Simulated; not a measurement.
# ScF3: which structure is lowest, part 3 of 3

2 trial structures of ScF3 are relaxed, then compared.

DFT PBE, scalar-relativistic, plane waves, PAW.

### 9 The relaxation (candidate B)

input.yaml

```yaml
crystal:
  lattice:
    - [4.01245, 0.0, 0.0]
    - [0.0, 4.01245, 0.0]
    - [0.0, 0.0, 4.01245]
  atoms:
    - { symbol: Sc, position: [0.0, 0.0, 0.0] }
    - { symbol: F, position: [0.5, 0.0, 0.0] }
    - { symbol: F, position: [0.0, 0.5, 0.0] }
    - { symbol: F, position: [0.0, 0.0, 0.5] }
basis:
  ecutwfc: 420
kpoints:
  mp_grid: { grid: [6, 6, 6] }
hamiltonian:
  xc: pbe
scf:
  occupations: { method: gaussian, width: 0.02 }
output:
  forces: true
  stress: true
  eigenvalues: true
relax:
  adjacent_minimum: "off"
  f_tol: 0.01
  max_steps: 80
  cell: { stress_tol: 0.05 }
```

On the command line:

```sh
$ dft run input.yaml --threads 1 --pin off --max-ram 2560MiB --backend cpu --events-out ev --progress --plain --runs-dir out
```

What it wrote:

```text
Warning: RAYON_NUM_THREADS=1 ignored (pool sized by the plan → 1); use --threads N
Engine: dft, aarch64-unknown-linux-gnu
Pseudopotentials: kind: paw
Pseudopotential: Sc, paw, valence charge 11, recommended cutoff 420 eV (normal), Sc.paw
Pseudopotential: F, paw, valence charge 7, recommended cutoff 420 eV (normal), F.paw
Functional definition: PBE
  parameter kappa = 0.804
  parameter beta = 0.06672455060314922
  exchange = pbe_x(kappa = kappa, mu = beta*pi^2/3)
  correlation = pbe_c(beta = beta)
Crystal: 4 atoms, lattice volume = 64.599 Å³
Basis set: ecut = 420 eV, 1237 PW (Γ), exchange–correlation on 54×54×54 points (8 copies of the dense FFT grid, shifted against one another)
Bands: 20, of which v1, the nominal top of the filled ones, is band 16 counted from 1 (15 counted from 0)
Symmetry: 48 space group operations
Space group: Pm-3m (ITA 221), of the structure as read, at distance tolerance 4.0e-5 Å
k-points: 20 of 216
Non-local potential: Sc, projectors of the file, l = 0: 3, l = 1: 2, l = 2: 3, l = 3: 1
Non-local potential: F, projectors of the file, l = 0: 2, l = 1: 2, l = 2: 1
PAW form: soft (Blöchl's): semilocal exchange-correlation on the pseudo side does not see the compensation charge
PAW one-centre angular grid: Sc, 590 points (default); XC on 64 Gauss nodes
PAW one-centre angular grid: F, 110 points (default); XC on 64 Gauss nodes
Initial density: superposition of atomic densities (neutral atoms: chi_scale 0, normalization atom), corrected by the library's trained network
Initial wavefunctions: pseudopotential atomic-orbital guess
Functional: x = pbe(κ = 0.804, μ = 0.2195149727645171), c = pbe(β = 0.06672455060314922)
SCF iter   1: F=—  HF=-4568.435501 eV  |F-HF|=—  |Δ(HF+E_count)|=         —  Δρ=5.32e-4  dr2=5.47e-5  ethr=1.77e-3  ⟨swp⟩=6.0  Hψ=1745  notcnv=0
preconditioner: auto → Resta (q_TF=auto, 2.427 Å⁻¹)  ε∞=3.2  [insulator: Δε(μ)=6.337 eV  Ē_g=17.257 eV  σ=0.020 eV  W_gap=1.00  n_scr=18 (ndim 8)  ℏωp=25.3 eV  f_vac=0.292  D(μ)=0.00/eV (n_scr^D=0)  ε∞_Penn≈3.2]
SCF iter   2: F=—  HF=-4568.435449 eV  |F-HF|=—  |Δ(HF+E_count)|=   5.21e-5  Δρ=3.15e-4  dr2=2.85e-5  ethr=1.71e-7  ⟨swp⟩=2.5  Hψ=992  notcnv=0
SCF iter   3: F=—  HF=-4568.435564 eV  |F-HF|=—  |Δ(HF+E_count)|=   1.15e-4  Δρ=2.08e-4  dr2=1.77e-5  ethr=8.90e-8  ⟨swp⟩=2.1  Hψ=644  notcnv=0
SCF iter   4: F=—  HF=-4568.435559 eV  |F-HF|=—  |Δ(HF+E_count)|=   5.02e-6  Δρ=4.57e-5  dr2=7.71e-7  ethr=5.54e-8  ⟨swp⟩=2.0  Hψ=592  notcnv=0
SCF iter   5: F=—  HF=-4568.435559 eV  |F-HF|=—  |Δ(HF+E_count)|=   2.21e-7  Δρ=2.44e-5  dr2=1.98e-7  ethr=2.41e-9  ⟨swp⟩=1.9  Hψ=426  notcnv=0
SCF iter   6: F=-4568.435559 eV  HF=-4568.435559 eV  |F-HF|=7.45e-9  |Δ(HF+E_count)|=   1.80e-7  Δρ=3.59e-6  dr2=5.19e-9  ethr=3.13e-10  ⟨swp⟩=4.3  Hψ=1330  notcnv=0
SCF 1 converged in 6 iterations: F = -4568.435559 eV  dr2 = 5.19e-9
relax step   1: F+E_penalty+E_count = -4568.43555916 eV  Δ(F+E_penalty+E_count) = +0.000e0 eV  max|allowed force component| = 8.230e-30 eV/Å  Δτ_max = 0.0000 Å  P = +3.660 GPa  Ω = 64.599 Å³  (6 SCF iters, dr2 threshold 1.00e-7 eV, accepted)
Crystal: 4 atoms, lattice volume = 66.198 Å³
Basis set: ecut = 420 eV, 1309 PW (Γ), exchange–correlation on 54×54×54 points (8 copies of the dense FFT grid, shifted against one another)
Initial density: handed on by an earlier stage of this run
Initial wavefunctions: those handed on with the density
iter 1 solved again at ethr=1.56e-5 eV; its pass at ethr=3.10e-3 eV (dr2=5.01e-3 eV) is discarded
SCF iter   1: F=—  HF=-4568.456212 eV  |F-HF|=—  |Δ(HF+E_count)|=         —  Δρ=2.11e-3  dr2=5.02e-3  ethr=1.56e-5  ⟨swp⟩=1.0  Hψ=2291  notcnv=0
preconditioner: auto → Resta (q_TF=auto, 2.417 Å⁻¹)  ε∞=3.1  [insulator: Δε(μ)=6.311 eV  Ē_g=17.144 eV  σ=0.020 eV  W_gap=1.00  n_scr=18 (ndim 8)  ℏωp=25.0 eV  f_vac=0.308  D(μ)=0.00/eV (n_scr^D=0)  ε∞_Penn≈3.1]
SCF iter   2: F=—  HF=-4568.454377 eV  |F-HF|=—  |Δ(HF+E_count)|=   1.83e-3  Δρ=1.03e-3  dr2=1.34e-3  ethr=1.56e-5  ⟨swp⟩=2.1  Hψ=651  notcnv=0
SCF iter   3: F=—  HF=-4568.453731 eV  |F-HF|=—  |Δ(HF+E_count)|=   6.47e-4  Δρ=3.83e-4  dr2=1.15e-4  ethr=4.18e-6  ⟨swp⟩=2.4  Hψ=706  notcnv=0
SCF iter   4: F=—  HF=-4568.453360 eV  |F-HF|=—  |Δ(HF+E_count)|=   3.71e-4  Δρ=3.48e-4  dr2=5.93e-5  ethr=3.58e-7  ⟨swp⟩=2.0  Hψ=704  notcnv=0
SCF iter   5: F=—  HF=-4568.453338 eV  |F-HF|=—  |Δ(HF+E_count)|=   2.19e-5  Δρ=6.27e-5  dr2=2.18e-6  ethr=1.85e-7  ⟨swp⟩=2.0  Hψ=615  notcnv=0
SCF iter   6: F=-4568.453335 eV  HF=-4568.453335 eV  |F-HF|=1.67e-7  |Δ(HF+E_count)|=   3.12e-6  Δρ=1.01e-5  dr2=5.19e-8  ethr=1.25e-9  ⟨swp⟩=5.3  Hψ=1651  notcnv=0
SCF 2 converged in 6 iterations: F = -4568.453335 eV  dr2 = 5.19e-8
relax step   2: F+E_penalty+E_count = -4568.45333479 eV  Δ(F+E_penalty+E_count) = -1.778e-2 eV  max|allowed force component| = 1.742e-30 eV/Å  Δτ_max = 0.0000 Å  P = +1.012 GPa  Ω = 66.198 Å³  energy of the carried Pulay correction = -5.291e-3 eV  (6 SCF iters, dr2 threshold 4.00e-7 eV, accepted)
Crystal: 4 atoms, lattice volume = 66.830 Å³
iter 1 solved again at ethr=2.70e-6 eV; its pass at ethr=3.10e-3 eV (dr2=8.64e-4 eV) is discarded
SCF iter   1: F=—  HF=-4568.453927 eV  |F-HF|=—  |Δ(HF+E_count)|=         —  Δρ=8.03e-4  dr2=7.42e-4  ethr=2.70e-6  ⟨swp⟩=2.0  Hψ=2250  notcnv=0
preconditioner: auto → Resta (q_TF=auto, 2.413 Å⁻¹)  ε∞=3.1  [insulator: Δε(μ)=6.202 eV  Ē_g=17.033 eV  σ=0.020 eV  W_gap=1.00  n_scr=18 (ndim 8)  ℏωp=24.9 eV  f_vac=0.307  D(μ)=0.00/eV (n_scr^D=0)  ε∞_Penn≈3.1]
SCF iter   2: F=—  HF=-4568.453656 eV  |F-HF|=—  |Δ(HF+E_count)|=   2.71e-4  Δρ=3.99e-4  dr2=1.96e-4  ethr=2.32e-6  ⟨swp⟩=2.1  Hψ=651  notcnv=0
SCF iter   3: F=—  HF=-4568.453348 eV  |F-HF|=—  |Δ(HF+E_count)|=   3.08e-4  Δρ=1.74e-4  dr2=2.01e-5  ethr=6.12e-7  ⟨swp⟩=2.0  Hψ=772  notcnv=0
SCF iter   4: F=—  HF=-4568.453340 eV  |F-HF|=—  |Δ(HF+E_count)|=   7.79e-6  Δρ=1.15e-4  dr2=7.55e-6  ethr=6.27e-8  ⟨swp⟩=2.0  Hψ=634  notcnv=0
SCF iter   5: F=-4568.453336 eV  HF=-4568.453337 eV  |F-HF|=6.04e-7  |Δ(HF+E_count)|=   3.24e-6  Δρ=2.66e-5  dr2=3.62e-7  ethr=1.25e-9  ⟨swp⟩=3.0  Hψ=1667  notcnv=0
SCF 3 converged in 5 iterations: F = -4568.453336 eV  dr2 = 3.62e-7
relax step   3: F+E_penalty+E_count = -4568.45333610 eV  Δ(F+E_penalty+E_count) = -1.306e-6 eV  max|allowed force component| = 2.202e-30 eV/Å  Δτ_max = 0.0000 Å  P = +0.039 GPa  Ω = 66.830 Å³  energy of the carried Pulay correction = -7.349e-3 eV  (5 SCF iters, dr2 threshold 4.00e-7 eV, accepted)
Basis set: ecut = 420 eV, 1309 PW (Γ), exchange–correlation on 60×60×60 points (8 copies of the dense FFT grid, shifted against one another)
Initial wavefunctions: pseudopotential atomic-orbital guess (no wavefunctions were taken with the density)
iter 1 solved again at ethr=3.53e-7 eV; its pass at ethr=3.10e-3 eV (dr2=1.13e-4 eV) is discarded
SCF iter   1: F=—  HF=-4568.461432 eV  |F-HF|=—  |Δ(HF+E_count)|=         —  Δρ=4.10e-4  dr2=1.67e-5  ethr=3.53e-7  ⟨swp⟩=3.1  Hψ=2679  notcnv=0
preconditioner: auto → Resta (q_TF=auto, 2.413 Å⁻¹)  ε∞=3.1  [insulator: Δε(μ)=6.165 eV  Ē_g=17.008 eV  σ=0.020 eV  W_gap=1.00  n_scr=18 (ndim 8)  ℏωp=24.9 eV  f_vac=0.301  D(μ)=0.00/eV (n_scr^D=0)  ε∞_Penn≈3.1]
SCF iter   2: F=—  HF=-4568.462663 eV  |F-HF|=—  |Δ(HF+E_count)|=   1.23e-3  Δρ=1.73e-4  dr2=4.04e-6  ethr=5.21e-8  ⟨swp⟩=2.0  Hψ=720  notcnv=0
SCF iter   3: F=—  HF=-4568.462719 eV  |F-HF|=—  |Δ(HF+E_count)|=   5.65e-5  Δρ=7.62e-5  dr2=5.04e-7  ethr=1.26e-8  ⟨swp⟩=2.0  Hψ=512  notcnv=0
SCF iter   4: F=—  HF=-4568.462731 eV  |F-HF|=—  |Δ(HF+E_count)|=   1.14e-5  Δρ=5.00e-6  dr2=1.68e-8  ethr=1.57e-9  ⟨swp⟩=2.0  Hψ=640  notcnv=0
SCF iter   5: F=—  HF=-4568.462731 eV  |F-HF|=—  |Δ(HF+E_count)|=   1.14e-8  Δρ=1.40e-6  dr2=2.60e-9  ethr=5.24e-11  ⟨swp⟩=2.0  Hψ=585  notcnv=0
SCF iter   6: F=—  HF=-4568.462731 eV  |F-HF|=—  |Δ(HF+E_count)|=   3.63e-9  Δρ=2.63e-7  dr2=4.86e-11  ethr=8.12e-12  ⟨swp⟩=2.0  Hψ=516  notcnv=0
SCF iter   7: F=-4568.462731 eV  HF=-4568.462731 eV  |F-HF|=3.64e-12  |Δ(HF+E_count)|=  8.73e-11  Δρ=4.03e-8  dr2=1.20e-12  ethr=1.00e-12  ⟨swp⟩=4.0  Hψ=1284  notcnv=0
SCF 4 converged in 7 iterations: F = -4568.462731 eV  dr2 = 1.20e-12
relax step   4: F+E_penalty+E_count = -4568.46273075 eV  Δ(F+E_penalty+E_count) = -9.395e-3 eV  max|allowed force component| = 3.381e-30 eV/Å  Δτ_max = 0.0000 Å  P = +0.329 GPa  Ω = 66.830 Å³  stress off target by 3.29e-1 GPa  SCF on the basis re-selected at this cell (its energy is not comparable with the rows above)  (7 SCF iters)
basis re-selected at this cell: Δ(F+E_penalty+E_count) = -9.395e-3 eV, ΔP = +0.290 GPa vs the last step (what re-selecting the basis moved, of the pressure what is left beyond the Pulay correction that the steps carried, after the strain that the cell walked since its last selection, with what the two solves' SCF thresholds leave and, on support functions, any second-order correction that the steps lacked; it is no measure of the basis error at this ecutwfc). The dense FFT grid was sized anew with the basis: this SCF ran on 30×30×30 points, the steps before it on 27×27×27, so part of this shift can come from that change (see relax.cell in the input reference). This SCF's stress stands 3.29e-1 GPa from its target on what of the cell is left free (relax.cell.stress_tol is 5.00e-2 GPa) and its largest allowed force component is 3.38e-30 eV/Å (relax.f_tol is 1.00e-2 eV/Å): not within both, so this SCF does not close the relaxation
Crystal: 4 atoms, lattice volume = 67.046 Å³
Basis set: ecut = 420 eV, 1357 PW (Γ), exchange–correlation on 60×60×60 points (8 copies of the dense FFT grid, shifted against one another)
iter 1 solved again at ethr=3.06e-7 eV; its pass at ethr=3.10e-3 eV (dr2=9.79e-5 eV) is discarded
SCF iter   1: F=—  HF=-4568.461247 eV  |F-HF|=—  |Δ(HF+E_count)|=         —  Δρ=2.68e-4  dr2=8.04e-5  ethr=3.06e-7  ⟨swp⟩=2.0  Hψ=2215  notcnv=0
preconditioner: auto → Resta (q_TF=auto, 2.412 Å⁻¹)  ε∞=3.1  [insulator: Δε(μ)=6.160 eV  Ē_g=16.993 eV  σ=0.020 eV  W_gap=1.00  n_scr=18 (ndim 8)  ℏωp=24.8 eV  f_vac=0.303  D(μ)=0.00/eV (n_scr^D=0)  ε∞_Penn≈3.1]
SCF iter   2: F=—  HF=-4568.462272 eV  |F-HF|=—  |Δ(HF+E_count)|=   1.03e-3  Δρ=1.29e-4  dr2=2.23e-5  ethr=2.51e-7  ⟨swp⟩=2.1  Hψ=577  notcnv=0
SCF iter   3: F=—  HF=-4568.462262 eV  |F-HF|=—  |Δ(HF+E_count)|=   1.06e-5  Δρ=3.56e-5  dr2=1.46e-6  ethr=6.98e-8  ⟨swp⟩=3.0  Hψ=808  notcnv=0
SCF iter   4: F=—  HF=-4568.462261 eV  |F-HF|=—  |Δ(HF+E_count)|=   7.63e-7  Δρ=2.34e-5  dr2=3.27e-7  ethr=8.46e-10  ⟨swp⟩=5.0  Hψ=1660  notcnv=0
SCF iter   5: F=-4568.462261 eV  HF=-4568.462261 eV  |F-HF|=8.78e-8  |Δ(HF+E_count)|=   1.36e-7  Δρ=1.33e-5  dr2=7.56e-8  ethr=8.46e-10  ⟨swp⟩=4.7  Hψ=1501  notcnv=0
SCF 5 converged in 5 iterations: F = -4568.462261 eV  dr2 = 7.56e-8
relax step   5: F+E_penalty+E_count = -4568.46226081 eV  Δ(F+E_penalty+E_count) = +4.699e-4 eV  max|allowed force component| = 2.021e-29 eV/Å  Δτ_max = 0.0000 Å  P = +0.027 GPa  Ω = 67.046 Å³  energy of the carried Pulay correction = -7.095e-4 eV  (5 SCF iters, dr2 threshold 2.71e-7 eV, accepted)
iter 1 solved again at ethr=2.22e-7 eV; its pass at ethr=3.10e-3 eV (dr2=7.11e-5 eV) is discarded
SCF iter   1: F=—  HF=-4568.462067 eV  |F-HF|=—  |Δ(HF+E_count)|=         —  Δρ=5.41e-5  dr2=3.02e-7  ethr=2.22e-7  ⟨swp⟩=3.0  Hψ=2711  notcnv=0
preconditioner: auto → Resta (q_TF=auto, 2.412 Å⁻¹)  ε∞=3.1  [insulator: Δε(μ)=6.147 eV  Ē_g=16.984 eV  σ=0.020 eV  W_gap=1.00  n_scr=18 (ndim 8)  ℏωp=24.8 eV  f_vac=0.302  D(μ)=0.00/eV (n_scr^D=0)  ε∞_Penn≈3.1]
SCF iter   2: F=—  HF=-4568.463140 eV  |F-HF|=—  |Δ(HF+E_count)|=   1.07e-3  Δρ=2.62e-5  dr2=7.67e-8  ethr=9.43e-10  ⟨swp⟩=3.2  Hψ=842  notcnv=0
SCF iter   3: F=—  HF=-4568.463146 eV  |F-HF|=—  |Δ(HF+E_count)|=   6.41e-6  Δρ=1.08e-5  dr2=2.61e-8  ethr=2.40e-10  ⟨swp⟩=2.0  Hψ=640  notcnv=0
SCF iter   4: F=—  HF=-4568.463147 eV  |F-HF|=—  |Δ(HF+E_count)|=   1.04e-6  Δρ=4.83e-6  dr2=4.58e-9  ethr=8.16e-11  ⟨swp⟩=2.0  Hψ=583  notcnv=0
SCF iter   5: F=—  HF=-4568.463148 eV  |F-HF|=—  |Δ(HF+E_count)|=   1.79e-7  Δρ=8.59e-7  dr2=5.35e-10  ethr=1.43e-11  ⟨swp⟩=2.3  Hψ=618  notcnv=0
SCF iter   6: F=-4568.463148 eV  HF=-4568.463148 eV  |F-HF|=6.37e-12  |Δ(HF+E_count)|=  1.60e-10  Δρ=8.16e-8  dr2=4.33e-12  ethr=1.00e-12  ⟨swp⟩=3.0  Hψ=1701  notcnv=0
SCF 6 converged in 6 iterations: F = -4568.463148 eV  dr2 = 4.33e-12
relax step   6: F+E_penalty+E_count = -4568.46314752 eV  Δ(F+E_penalty+E_count) = -8.867e-4 eV  max|allowed force component| = 1.196e-29 eV/Å  Δτ_max = 0.0000 Å  P = +0.038 GPa  Ω = 67.046 Å³  stress off target by 3.82e-2 GPa  SCF on the basis re-selected at this cell (its energy is not comparable with the rows above)  (6 SCF iters)
basis re-selected at this cell: Δ(F+E_penalty+E_count) = -8.867e-4 eV, ΔP = +0.011 GPa vs the last step (what re-selecting the basis moved, of the pressure what is left beyond the Pulay correction that the steps carried, after the strain that the cell walked since its last selection, with what the two solves' SCF thresholds leave and, on support functions, any second-order correction that the steps lacked; it is no measure of the basis error at this ecutwfc). This SCF's stress stands 3.82e-2 GPa from its target on what of the cell is left free (relax.cell.stress_tol is 5.00e-2 GPa) and its largest allowed force component is 1.20e-29 eV/Å (relax.f_tol is 1.00e-2 eV/Å): within both
SCF converged after 6 iterations
Free energy (F): -4568.463148 eV
Harris-Foulkes:  -4568.463148 eV  (|F-HF|=6.37e-12)
Internal energy: -4568.463148 eV  (E = F + TS)
E sigma→0 (E₀):  -4568.463148 eV
Fermi energy:    2.570926 eV
--- Per-component energies (eV) ---
  E_band       = -399.108690
  E_kinetic    = 880.797885
  E_local      = -3404.254598  (includes V_loc(G=0)·N_el)
  E_nonlocal   = 296.673357
  E_hartree    = 1287.986748
  E_xc         = -344.905943
  E_vxc        = -437.393821  (∫ρ·V_xc dr)
  E_paw        = -1555.066715  (= ΣΔE_a)
  E_vpaw       = -310.911457  (= ΣTr[D̂ρ^β])
  E_aug_tail   = 0.006347  (compensation charges beyond the density's cutoff)
  E_ewald      = -1729.700228
  E_smearing   = -0.000000  (= −TS)
  E_closure    = 0.000000  (closes the sum)
  Σ components = -4568.463148   (vs F -4568.463148, Δ=0.00e0)
--- Forces (eV/Å), atoms counted from 1 ---
  atom   1  Sc    -0.00000000    -0.00000000    -0.00000000
  atom   2  F     -0.00000000     0.00000000     0.00000000
  atom   3  F     -0.00000000    -0.00000000     0.00000000
  atom   4  F     -0.00000000     0.00000000    -0.00000000
  max |Σ_I F_I| component: 1.95e-29 eV/Å
--- Stress (GPa, compression-positive) ---
        0.038227      -0.000000      -0.000000
       -0.000000       0.038227      -0.000000
       -0.000000      -0.000000       0.038227
  P = ⅓ Tr σ = 0.0382 GPa (0.382 kbar)
--- Band table (eV; the first three rows and the last of 20) ---
  k-point 0: bands = ["-46.6839", "-25.3159", "-25.3159", "-25.3159", "-20.4829", "-20.2284", "-20.2284", "-2.2098", "-2.2098", "-2.2098", "-1.0428", "-1.0428", "-1.0428", "-1.0186", "-1.0186", "-1.0186", "5.6442", "5.6442", "5.6442", "7.1338"]
  k-point 1: bands = ["-46.6830", "-25.4110", "-25.3150", "-25.3150", "-20.4321", "-20.2273", "-20.0901", "-2.4808", "-2.1780", "-2.1780", "-1.2659", "-1.1559", "-1.1559", "-1.0701", "-1.0252", "-1.0252", "5.6527", "5.8468", "5.8468", "7.1401"]
  k-point 2: bands = ["-46.6812", "-25.5862", "-25.3133", "-25.3133", "-20.3998", "-20.2250", "-19.7521", "-3.1212", "-2.0900", "-2.0900", "-1.5582", "-1.4129", "-1.4129", "-1.1255", "-1.0213", "-1.0213", "5.6698", "6.2494", "6.2494", "7.1522"]
  k-point 19: bands = ["-46.6730", "-25.6588", "-25.6588", "-25.6588", "-19.5676", "-19.5676", "-19.5676", "-3.5270", "-3.3882", "-3.3882", "-2.6011", "-2.6011", "-2.6011", "-0.5024", "-0.5024", "-0.5024", "7.0983", "7.0983", "7.0983", "9.8058"]
--- Relaxed structure (4 steps of the walk, 4 accepted, 2 SCFs on fresh bases) ---
  F+E_penalty+E_count = -4568.46314752 eV   max|allowed force component| = 1.196e-29 eV/Å   (the final SCF, on the basis selected at the relaxed cell)
  cell:  # Å, volume = 67.0460 Å³
    - [4.062476778628747, -7.52316384526264e-37, 1.2839532962581572e-34]
    - [2.5603834286710517e-34, 4.062476778628747, 1.2839532962581572e-34]
    - [0.0, 1.2839532962581572e-34, 4.062476778628747]
  atoms:
    - { symbol: Sc, position: [-7.812313186231302e-39, -2.9296174413991256e-39, -3.9061565920587446e-39] }
    - { symbol: F, position: [0.49999999999999994, -9.765391441760892e-40, 3.906156590925553e-39] }
    - { symbol: F, position: [4.687387909406806e-38, 0.49999999999999994, 3.906156590925553e-39] }
    - { symbol: F, position: [4.6873879091791125e-38, -6.347504459369405e-38, 0.49999999999999994] }
```

Wall time 11 s (1 thread of Arm Neoverse V1, shared host); peak memory 0.33 GiB.

The steps of the relaxation:

```csv
step,energy from step 1 (eV/cell),largest force component (eV/Å),pressure (GPa),volume (Å³)
1,0.0000,0.0000,3.66,64.60
2,-0.0178,0.0000,1.01,66.20
3,-0.0178,0.0000,0.04,66.83
4,-0.0272,0.0000,0.33,66.83
5,-0.0267,0.0000,0.03,67.05
6,-0.0276,0.0000,0.04,67.05
```

Step 1 is the start. Steps 4, 6 each repeat the geometry before them on a plane-wave basis chosen anew, so the energy can jump there without any move.

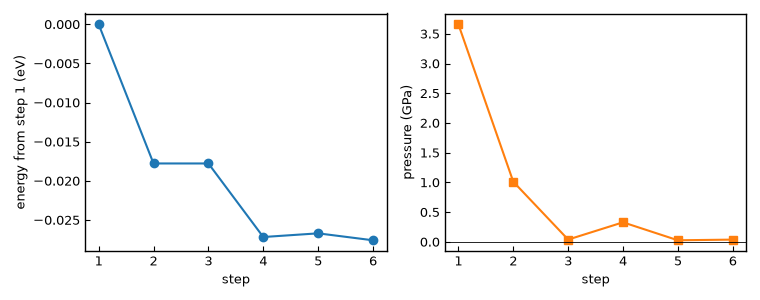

Energy and pressure along the relaxation.

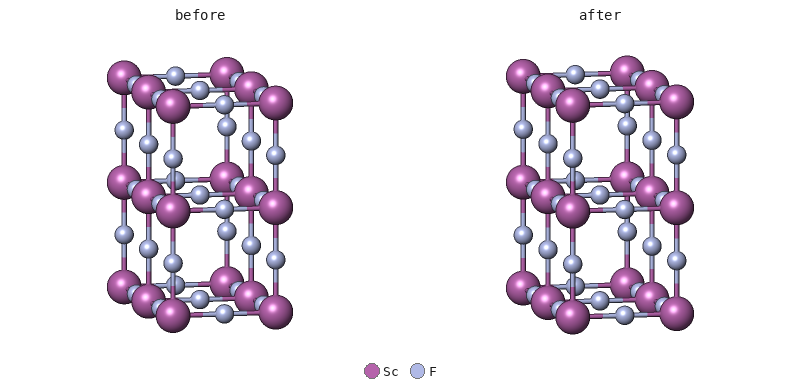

Before and after, at one scale. The change is too small to see at this scale.

|  | before | after | change |
| --- | --- | --- | --- |
| a (Å) | 4.012 | 4.062 | +1.2 % |
| b (Å) | 4.012 | 4.062 | +1.2 % |
| c (Å) | 4.012 | 4.062 | +1.2 % |
| volume (Å³/atom) | 16.15 | 16.76 | +3.8 % |
| shortest distance (Å) | 2.006 | 2.031 | +1.2 % |
| space group (0.01 Å) | Pm-3m | Pm-3m | same |

Forces and stress were held to the start's 48 operations: a distortion of lower symmetry was not tested.

### 10 Ranking

The summary covers parts 1 to 3. Changes of volume or cell count from the first structure of part 1.

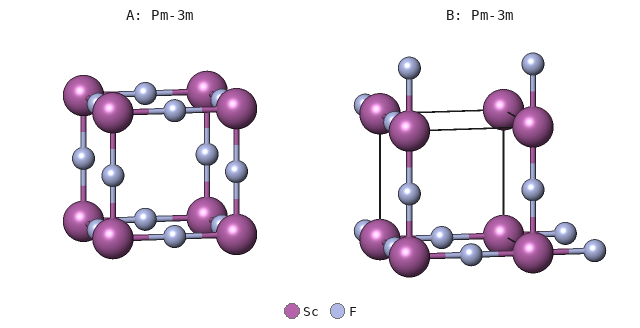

The relaxed structures, one cell each, at one scale.

Formation energies count from the elements, computed with the same settings in runs not shown here.

```
candidate                                                 start  space group at the end  atoms  volume (Å³/atom)  energy above the lowest (meV/atom)  gap on the mesh (eV)  formation energy (eV/atom)
        B  structure reported for this formula (Pm-3m, No. 221)                   Pm-3m      4             16.76                                 0.0                  6.15                      -3.968
        A    structure reported for this formula (R32, No. 155)                   Pm-3m      4             16.77                                 0.0                  6.15                      -3.968
```

B and A end within 0.1 meV/atom of each other in the same space group, most likely the same structure. Other structures, not tried here, may lie lower. Candidate A ended in another space group than at the start: R32 to Pm-3m. With -3.97 eV/atom the lowest lies under the elements, which doesn't yet make it stable against other compounds of them.
